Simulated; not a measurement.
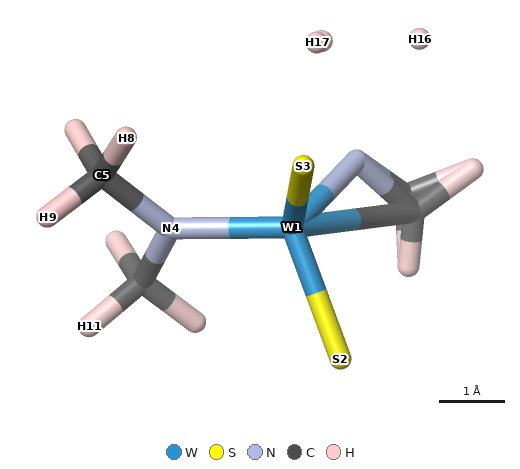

Figure 1. The structure as given in the input (stick view, seen at a tilt; atoms are numbered from 1 in the order of the input). Sticks mark near contacts. Bond lengths as drawn: C–C 0.43 Å, C–H 0.88 to 1.17 Å, C–N 1.45 to 1.46 Å, C–W 2.86 Å, N–W 1.96 Å and S–W 2.17 Å.

# Single-point calculation, with input and output: C4H12N2S2W

The run: single-point calculation of C4H12N2S2W (WS2(NMe2)2). Method and program: RKS B3LYP5/def2-mTZVPP.

Some settings of this run were made unusual or wrong on purpose. The geometry comes from this level: PBE-D4/def2-SVP. Figures and captions count atoms from 1; the log counts them from 0 in places.

**Input**
```yaml
crystal:
  periodic: [false, false, false]
  atoms:
    - {symbol: W, position_ang: [1.096461, 0.005929, 0.769827]}
    - {symbol: S, position_ang: [1.027427, 0.043405, 2.935815]}
    - {symbol: S, position_ang: [3.117695, -0.016891, -0.009591]}
    - {symbol: N, position_ang: [0.175092, 1.587427, 0.075957]}
    - {symbol: C, position_ang: [0.575137, 2.394752, -1.068597]}
    - {symbol: C, position_ang: [-1.092882, 2.010274, 0.659303]}
    - {symbol: H, position_ang: [-0.176586, 2.328440, -1.890352]}
    - {symbol: H, position_ang: [1.553783, 2.061317, -1.458040]}
    - {symbol: H, position_ang: [0.657846, 3.468147, -0.777085]}
    - {symbol: H, position_ang: [-1.355663, 1.384420, 1.533967]}
    - {symbol: H, position_ang: [-1.031706, 3.068778, 1.005030]}
    - {symbol: H, position_ang: [-1.921016, 1.939809, -0.084459]}
    - {symbol: N, position_ang: [0.147044, -1.587618, 0.144433]}
    - {symbol: C, position_ang: [-0.532380, -2.308095, 1.199150]}
    - {symbol: C, position_ang: [-0.832380, -2.358095, 0.899150]}
    - {symbol: H, position_ang: [0.627853, -3.120487, -1.245083]}
    - {symbol: H, position_ang: [1.070288, -1.459020, -1.763358]}
    - {symbol: H, position_ang: [-0.655354, -1.978147, -1.791705]}
    - {symbol: H, position_ang: [-0.891279, -1.999179, 1.942508]}
    - {symbol: H, position_ang: [-1.845847, -2.282826, 0.438757]}
    - {symbol: H, position_ang: [-0.550523, -3.437109, 0.912349]}
basis:
  gaussian: {orbitals: def2-mTZVPP}
hamiltonian: {xc: {name: B3LYP5}}
scf: {omitted_lower_state_checks: [starts]}
output: {forces: true}
```

Run on 2 CPU threads and a GPU, shared host.

Run as:
```bash
dft run in.yaml --threads 2 --pin off --events-out ev --progress --plain --max-ram 20480MiB --backend cuda --devices 0, --max-vram 18GiB
```

**Output**
```
Functional definition: B3LYP5
  name "B3LYP5"
  cite "Stephens, Devlin, Chabalowski & Frisch, J. Phys. Chem. 98, 11623 (1994) doi:10.1021/j100096a001"
  cite "Becke, Phys. Rev. A 38, 3098 (1988) doi:10.1103/PhysRevA.38.3098"
  cite "Lee, Yang & Parr, Phys. Rev. B 37, 785 (1988) doi:10.1103/PhysRevB.37.785"
  cite "Vosko, Wilk & Nusair, Can. J. Phys. 58, 1200 (1980) doi:10.1139/p80-159"
  parameter a0 = 0.2
  parameter ax = 0.72
  parameter ac = 0.81
  exchange = (1 - a0 - ax)*slater_x + ax*b88_x + a0*exact_x
  correlation = (1 - ac)*vwn5_c + ac*lyp_c
these checks for a lower state are left out or cut short: starts
2595 factors; integrals over basis functions are off by at most 1.1e-3 eV
mean field evaluation 1: about -30516.9269 eV, gradient 1.9e2 eV
mean field evaluation 2: about -30119.2557 eV, gradient 3.8e2 eV
mean field evaluation 4: about -30354.8844 eV, gradient 2.6e2 eV
mean field evaluation 8: about -30591.6000 eV, gradient 1.7e0 eV
a density is far from that of the atoms, so the factors are made again for it
2665 factors; integrals over basis functions are off by at most 1.1e-3 eV
mean field evaluation 16: about -30591.6342 eV, gradient 1.0e0 eV
mean field -30592.29438101 eV, -1124.2460823001 hartree, gradient 2.4e-5 eV, S^2 0.000000; 0 other end points of the search recorded, 0 dependent functions left out
the calculation of the forces begins
reference -30592.29472617 eV, -1124.2460949846 hartree; 48, 48 occupied and 226, 226 virtual orbitals, 2665 factors
Total energy: -30592.29472617 eV, -1124.2460949846 hartree
Atom 0 at     1.096461     0.005929     0.769827 Å, force     0.038578    -0.093457    -2.860789 eV/Å
Atom 1 at     1.027427     0.043405     2.935815 Å, force    -0.513076    -0.494155     0.878704 eV/Å
Atom 2 at     3.117695    -0.016891    -0.009591 Å, force     0.502792    -0.005877    -0.021010 eV/Å
Atom 3 at     0.175092     1.587427     0.075957 Å, force    -0.001541    -0.248607     0.156570 eV/Å
Atom 4 at     0.575137     2.394752    -1.068597 Å, force     0.193497     0.394046    -0.488523 eV/Å
Atom 5 at    -1.092882     2.010274     0.659303 Å, force    -0.511165     0.279625     0.247894 eV/Å
Atom 6 at    -0.176586     2.328440    -1.890352 Å, force     0.341174    -0.006893     0.419303 eV/Å
Atom 7 at     1.553783     2.061317    -1.458040 Å, force    -0.534016     0.177946     0.212663 eV/Å
Atom 8 at     0.657846     3.468147    -0.777085 Å, force    -0.043122    -0.510605    -0.113026 eV/Å
Atom 9 at    -1.355663     1.384420     1.533967 Å, force     0.141069     0.353055    -0.444837 eV/Å
Atom 10 at    -1.031706     3.068778     1.005030 Å, force    -0.026566    -0.493580    -0.163101 eV/Å
Atom 11 at    -1.921016     1.939809    -0.084459 Å, force     0.422609     0.017085     0.325871 eV/Å
Atom 12 at     0.147044    -1.587618     0.144433 Å, force    12.963483    11.254479   -11.148728 eV/Å
Atom 13 at    -0.532380    -2.308095     1.199150 Å, force   725.933886   127.410566   737.387740 eV/Å
Atom 14 at    -0.832380    -2.358095     0.899150 Å, force  -736.544840  -129.948699  -739.134686 eV/Å
Atom 15 at     0.627853    -3.120487    -1.245083 Å, force    -1.327921     1.793983    -0.731871 eV/Å
Atom 16 at     1.070288    -1.459020    -1.763358 Å, force    -0.760401    -0.353451     1.680252 eV/Å
Atom 17 at    -0.655354    -1.978147    -1.791705 Å, force     1.200752    -1.357460     0.285610 eV/Å
Atom 18 at    -0.891279    -1.999179     1.942508 Å, force     0.281532     5.511329    18.566713 eV/Å
Atom 19 at    -1.845847    -2.282826     0.438757 Å, force    -2.487382    -0.512646    -2.664725 eV/Å
Atom 20 at    -0.550523    -3.437109     0.912349 Å, force     0.730657   -13.166682    -2.390026 eV/Å
Dipole moment:    -1.214669    -0.223770    -0.201656 e Å
Checks for a lower state left out: starts
```

**What the run reported**

| quantity | value |
| --- | --- |
| outcome | converged |
| total energy | −30592.2947 eV |
| SCF solution under orbital rotations | stable |
| largest force (length of the vector) | 1051.525 eV/Å |
| dipole moment | 6.01 D |
| wall time | 8.5 s (CPU time 11 s) |
| peak memory | 0.96 GiB |

**What went wrong**

The input was spoiled on purpose: two atoms are placed far too close. The program still converged; that alone doesn't make its numbers results for the intended system.

Hardware: one NVIDIA H100 GPU, with 2 threads of AMD EPYC 7R13. The machine and GPU were shared, and the program was a development build.
